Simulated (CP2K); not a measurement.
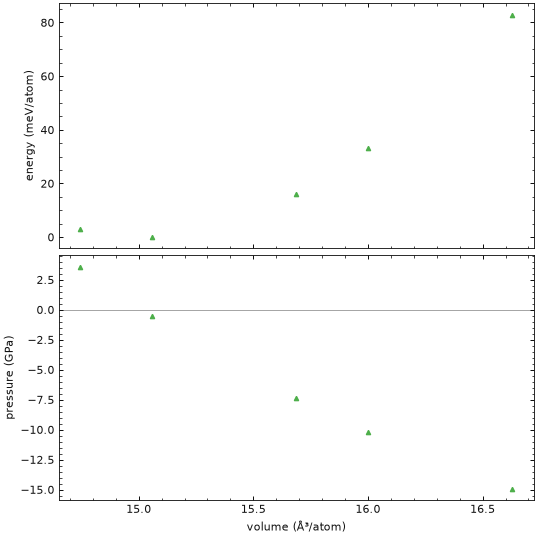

The picture above shows the energy and pressure against volume for TiPd₂, space group I4/mmm (No. 139).

Cell as given: a = 4.962 Å, b = 4.962 Å, c = 4.962 Å, α = 141.46°, β = 141.46°, γ = 55.64°; 3 atoms.

Calculation (CP2K 2026.2): DFT in Gaussian orbitals with a plane-wave density, no spin polarisation; energies at scaled volumes of the given cell, shape and fractions fixed, counted from the fit's minimum, third-order Birch-Murnaghan fit. Level: PBEsol.

- k mesh: 11×11×11
- occupations: Fermi–Dirac
- smearing width: 0.05 eV
- potentials: GTH PBE with UZH TZVP basis
- density cutoff: 6803 eV
- program settings: ngrids 4, basis sets Pd TZVP-MOLOPT-PBE-GTH-q18, basis sets Ti TZVP-MOLOPT-PBE-GTH-q12, cutoff ry 500 Ry, rel cutoff ry 60 Ry

The points at volume 15.37 Å³/atom and 16.31 Å³/atom are left out of the plot. What values does the calculation give there?

| volume (Å³/atom) | energy (meV/atom) | pressure (GPa) |
| --- | --- | --- |
| 15.37 | 4.71 | −4.15 |
| 16.31 | 55.83 | −12.72 |

Caveats: shape and atomic fractions are frozen while scaling, which makes layered, chain and framework solids too stiff.

The PBEsol equation of state behind this (3 atoms in its input) took 30 min (wall time) on one thread of Arm Neoverse V2. The host was shared with other jobs.
